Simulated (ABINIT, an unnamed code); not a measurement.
# A GW chain in ABINIT: Li2HN (Imm2)

Wanted: ground state, empty states, screening and self-energy for Li2HN (Imm2).

Calculated with ABINIT 10.8.3; LDA and many-body steps on it, plane waves.

**1. The structure**

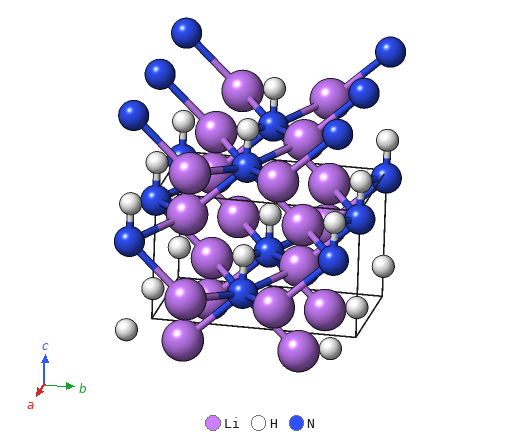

The cell as given, slightly off an axis (lithium purple, hydrogen white, nitrogen blue). 2×1×2 cells are drawn. This picture shows the conventional cell, with its axes. Bonds to atoms that aren't drawn are left out. Some periodic images of atoms are drawn too.

The cell and positions are those that the Materials Project relaxed with its own functionals (PBE, PBE+U or r2SCAN), kept fixed.

**2. Ground state**

This step: ABINIT 10.8.3; DFT, LDA, plane waves, norm-conserving pseudopotentials.

The ground-state density comes first.

run.abi reads:

```
acell 3*1.0 Angstrom
rprim 
  -1.773195000000 2.707375000000 1.727571000000
  1.773195000000 -2.707375000000 1.727571000000
  1.773195000000 2.707375000000 -1.727571000000
ntypat 3
znucl 3 1 7
natom 4
typat 1 1 2 3
xred 
  0.805913000000 0.522038000000 0.283875000000
  0.238163000000 0.522038000000 0.716125000000
  0.237489000000 0.237489000000 0.000000000000
  0.938435000000 0.938435000000 0.000000000000
pp_dirpath "pseudos"
pseudos "Li.upf, H.upf, N.upf"
ecut 36
ngkpt 8 8 8
nshiftk 1
shiftk 0 0 0
kptopt 1
chksymbreak 0
nband 12
occopt 1
tolvrs 1e-10
nstep 60
prtwf 0
optforces 0
optstress 0
indata_prefix "in"
outdata_prefix "out"
tmpdata_prefix "tmp"
```

Launch:

```
$ OMP_NUM_THREADS=1 mpirun -n 4 abinit run.abi > log
```

Numbers of over 12 decimals in the logs are rounded to 6 here.

What it wrote:

```text
.Version 10.8.3 of ABINIT. v10.8.2 released Aug 2026.

 Symmetries : space group Im m 2 (# 44); Bravais oI (body-center ortho.)
================================================================================
 Values of the parameters that define the memory need of the present run
     intxc =       0    ionmov =       0      iscf =       7    lmnmax =       4
     lnmax =       4     mgfft =      40  mpssoang =       2    mqgrid =    3001
     natom =       4  nloc_mem =       1    nspden =       1   nspinor =       1
    nsppol =       1      nsym =       4    n1xccc =    2501    ntypat =       3
    occopt =       1   xclevel =       1
-    mband =          12        mffmem =           1         mkmem =          24
       mpw =        2335          nfft =       64000          nkpt =          95
================================================================================
  Rough estimation (10% accuracy) of disk space for files :
================================================================================

--------------------------------------------------------------------------------
------------- Echo of variables that govern the present computation ------------
--------------------------------------------------------------------------------
 -outvars: echo values of preprocessed input variables --------
            acell      1.8897261259E+00  1.8897261259E+00  1.8897261259E+00 Bohr

      chksymbreak           0
             ecut      3.60000000E+01 Hartree
-          fftalg         312

              ixc       -1012
              kpt      0.00000000E+00  0.00000000E+00  0.00000000E+00
                       1.25000000E-01  0.00000000E+00  0.00000000E+00
                       2.50000000E-01  0.00000000E+00  0.00000000E+00
                       3.75000000E-01  0.00000000E+00  0.00000000E+00
                       5.00000000E-01  0.00000000E+00  0.00000000E+00
                       0.00000000E+00  1.25000000E-01  0.00000000E+00
                       1.25000000E-01  1.25000000E-01  0.00000000E+00
                       2.50000000E-01  1.25000000E-01  0.00000000E+00
                       3.75000000E-01  1.25000000E-01  0.00000000E+00
   [... 39 further rows ...]
                      -2.50000000E-01  3.75000000E-01  1.25000000E-01
                      -1.25000000E-01  3.75000000E-01  1.25000000E-01
                       outvar_i_n : Printing only first  50 k-points.
         kptrlatt        8    0    0      0    8    0      0    0    8
          kptrlen      5.22341768E+01
P           mkmem          24
            natom           4
            nband          12
            ngfft          40      40      40
             nkpt          95
            nstep          60
             nsym           4
           ntypat           3
              occ      2.000000  2.000000  2.000000  2.000000  2.000000  2.000000
                       0.000000  0.000000  0.000000  0.000000  0.000000  0.000000
        optforces           0
        optstress           0
            prtwf           0
            rprim     -1.7731950000E+00  2.7073750000E+00  1.7275710000E+00
[...]
spgroup          44

           tolvrs      1.00000000E-10

             xred      8.0591300000E-01  5.2203800000E-01  2.8387500000E-01
[...]
znucl        3.00000    1.00000    7.00000

================================================================================

 chkinp: Checking input parameters for consistency.

================================================================================
== DATASET  1 ==================================================================
-   mpi_nproc: 4, omp_nthreads: 1 (-1 if OMP is not activated)

--- !DatasetInfo
iteration_state: {dtset: 1, }
dimensions: {natom: 4, nkpt: 95, mband: 12, nsppol: 1, nspinor: 1, nspden: 1, mpw: 2335, }
cutoff_energies: {ecut:  36.0, pawecutdg:  -1.0, }
electrons: {nelect:   1.20000000E+01, charge:   0.00000000E+00, occopt:   1.00000000E+00, tsmear:   1.00000000E-02, }

 Real(R)+Recip(G) space primitive vectors, cartesian coordinates (Bohr,Bohr^-1):
 R(1)= -3.3508529  5.1161973  3.2646361  G(1)=  0.0000000  0.0977288  0.1531564
 R(2)=  3.3508529 -5.1161973  3.2646361  G(2)=  0.1492157  0.0000000  0.1531564
 R(3)=  3.3508529  5.1161973 -3.2646361  G(3)=  0.1492157  0.0977288  0.0000000
 Unit cell volume ucvol=  2.2387078E+02 bohr^3
 Angles (23,13,12)=  1.22191906E+02  8.48796361E+01  1.23813512E+02 degrees

 getcut: wavevector=  0.0000  0.0000  0.0000  ngfft=  40  40  40
         ecut(hartree)=     36.000   => boxcut(ratio)=   2.13666

--- Pseudopotential description ------------------------------------------------
- Li Generated using ONCVPSP code by D. R. Hamann
-  3.00000   3.00000  180309                  znucl, zion, pspdat
12 -1012 1 -1 1944                            pspcod,pspxc,lmax,lloc,mmax
     nproj     2     2
  pspatm : epsatm=    2.61415252
         --- l  ekb(1:nproj) -->
[...]
pspatm: atomic psp has been read  and splines computed

- H Generated using ONCVPSP code by D. R. Hamann
-  1.00000   1.00000  180309                  znucl, zion, pspdat
12 -1012 1 -1 1180                            pspcod,pspxc,lmax,lloc,mmax
     nproj     2     1
  pspatm : epsatm=    0.35439867
         --- l  ekb(1:nproj) -->
[...]
1   -0.275071
 pspatm: atomic psp has been read  and splines computed

- N Generated using ONCVPSP code by D. R. Hamann
-  7.00000   5.00000  180309                  znucl, zion, pspdat
12 -1012 1 -1 1058                            pspcod,pspxc,lmax,lloc,mmax
     nproj     2     2
  pspatm : epsatm=    5.30777321
         --- l  ekb(1:nproj) -->
[...]
pspatm: atomic psp has been read  and splines computed

   1.30685723E+02                                ecore*ucvol(ha*bohr**3)
--------------------------------------------------------------------------------

_setup2: Arith. and geom. avg. npw (full set) are    2309.572    2309.559

================================================================================

--- !BeginCycle
iteration_state: {dtset: 1, }
solver: {iscf: 7, nstep: 60, nline: 4, wfoptalg: 0, }
tolerances: {tolvrs: 1.00E-10, }

     iter   Etot(hartree)      deltaE(h)  residm     vres2
 ETOT  1  -25.062017356205    -2.506E+01 6.841E-02 9.372E+02
 ETOT  2  -25.025010640858     3.701E-02 2.338E-02 1.035E+03
 ETOT  3  -25.244211827610    -2.192E-01 4.931E-03 1.186E+01
 ETOT  4  -25.246284722479    -2.073E-03 9.821E-04 1.757E-01
 ETOT  5  -25.246317795882    -3.307E-05 2.111E-04 3.296E-03
 ETOT  6  -25.246318044088    -2.482E-07 4.401E-04 6.483E-04
 ETOT  7  -25.246318111588    -6.750E-08 7.285E-05 2.345E-06
 ETOT  8  -25.246318111793    -2.051E-10 1.509E-04 1.049E-07
 ETOT  9  -25.246318111814    -2.116E-11 2.476E-05 5.951E-09
 ETOT 10  -25.246318111815    -1.538E-12 3.848E-05 2.776E-10
 ETOT 11  -25.246318111815     2.203E-13 9.234E-06 1.783E-13

 At SCF step   11       vres2   =  1.78E-13 < tolvrs=  1.00E-10 =>converged.

--- !ResultsGS
iteration_state: {dtset: 1, }
comment   : Summary of ground state results
lattice_vectors:
- [ -3.3508529,   5.1161973,   3.2646361, ]
- [  3.3508529,  -5.1161973,   3.2646361, ]
- [  3.3508529,   5.1161973,  -3.2646361, ]
lattice_lengths: [   6.93264,    6.93264,    6.93264, ]
lattice_angles: [122.192,  84.880, 123.814, ] # degrees, (23, 13, 12)
lattice_volume:   2.2387078E+02
convergence: {deltae:  2.203E-13, res2:  1.783E-13, residm:  9.234E-06, diffor:  0.000E+00, }
etotal    :  -2.52463181E+01
entropy   :   0.00000000E+00
fermie    :   4.23953738E-02
cartesian_stress_tensor: null
pressure_GPa: null
xred      :
- [  8.0591E-01,   5.2204E-01,   2.8388E-01, Li]
- [  2.3816E-01,   5.2204E-01,   7.1613E-01, Li]
- [  2.3749E-01,   2.3749E-01,   1.0518E-18,  H]
- [  9.3844E-01,   9.3844E-01,   3.7591E-17,  N]
cartesian_forces: null
force_length_stats: {min: null, max: null, mean: null, }

 Integrated electronic density in atomic spheres:
 ------------------------------------------------
 Atom  Sphere_radius  Integrated_density
[...]
4        2.00000          5.18571585
================================================================================

 ----iterations are completed or convergence reached----

 Mean square residual over all n,k,spin=   91.371E-10; max=  92.342E-07
 reduced coordinates (array xred) for    4 atoms
       0.805913000000      0.522038000000      0.283875000000
       0.238163000000      0.522038000000      0.716125000000
       0.237489000000      0.237489000000      0.000000000000
       0.938435000000      0.938435000000      0.000000000000
 rms dE/dt=  0.0000E+00; max dE/dt=  0.0000E+00; dE/dt below (all hartree)
    1       0.000000000000      0.000000000000      0.000000000000
    2       0.000000000000      0.000000000000      0.000000000000
    3       0.000000000000      0.000000000000      0.000000000000
    4       0.000000000000      0.000000000000      0.000000000000

 cartesian coordinates (angstrom) at end:
    1     -0.000000     1.537112     1.803715
    2      1.773195     1.170263     0.076144
    3     -0.000000     0.000000     0.820558
    4      0.000000     0.000000     3.242426
 length scales=  1.889726125908  1.889726125908  1.889726125908 bohr
              =  1.000000000000  1.000000000000  1.000000000000 angstroms
 prteigrs : about to open file out_EIG
 Fermi (or HOMO) energy (hartree) =   0.04240   Average Vxc (hartree)=  -0.34860
 Eigenvalues (hartree) for nkpt=  95  k points:
 kpt#   1, nband= 12, wtk=  0.00195, kpt=  0.0000  0.0000  0.0000 (reduced coord)
  -1.55230   -1.54600   -0.46840   -0.06292    0.04134    0.04240    0.14718    0.30032
   0.34423    0.35601    0.51723    0.52309
 prteigrs : prtvol=0 or 1, do not print more k-points.

--- !EnergyTerms
iteration_state     : {dtset: 1, }
comment             : Components of total free energy in Hartree
kinetic             :  1.79659537264193E+01
hartree             :  5.95182116988769E+00
xc                  : -6.61675496037397E+00
Ewald energy        : -1.40054387114536E+01
psp_core            :  5.83755162150788E-01
local_psp           : -1.89712608495539E+01
non_local_psp       : -1.01543936488914E+01
total_energy        : -2.52463181118151E+01
total_energy_eV     : -6.86987313429506E+02
band_energy         : -7.34716798291877E+00

== END DATASET(S) ==============================================================
================================================================================

 -outvars: echo values of variables after computation  --------
           etotal     -2.5246318112E+01
            nband          12
             nkpt          95
          spgroup          44
 [... the other variables as echoed above ...]

 Calculation completed.
```

Run time: 29 s. Hardware: 4 MPI ranks of Arm Neoverse V1, shared host; peak memory 0.32 GiB; 1.9 min of CPU time.

Numbers from this step:

```yaml
total_energy: -686.9873 eV
gap: 2.660 eV
k_of_the_valence_top: 0, 0, 0
k_of_the_conduction_bottom: 0.5, 0.5, 0.5
least_direct_gap: 2.851 eV
```

The gap is indirect, with the least direct gap 0.19 eV higher.

(Part 1 of 3 ends here.)

[Paths, hosts, dates, memory and timing lines, banners, echoed tables and standing remarks are left out of the program output.]

[Logs are printed without paths, hosts, clocks, repeated set-up lines and the standing remarks that a program may print on its own settings, such as how far it seeks lower states.]

[Runs of the session that timed out or met a known fault of the program may be left out.]

[Hosts, paths, dates, database ids (printed as entryN), source tags and the programs' standing remarks are cut or masked in the printed files.]

[G0W0 gaps are taken among the corrected bands and points alone; a level outside them can change the order at an edge.]

[Where the unnamed code stands beside ABINIT at settings called matched, ABINIT's density can come from a denser mesh and the files from another edition; pairs whose starting gaps differed by over 0.03 eV were left out, so agreement reads better than it is.]
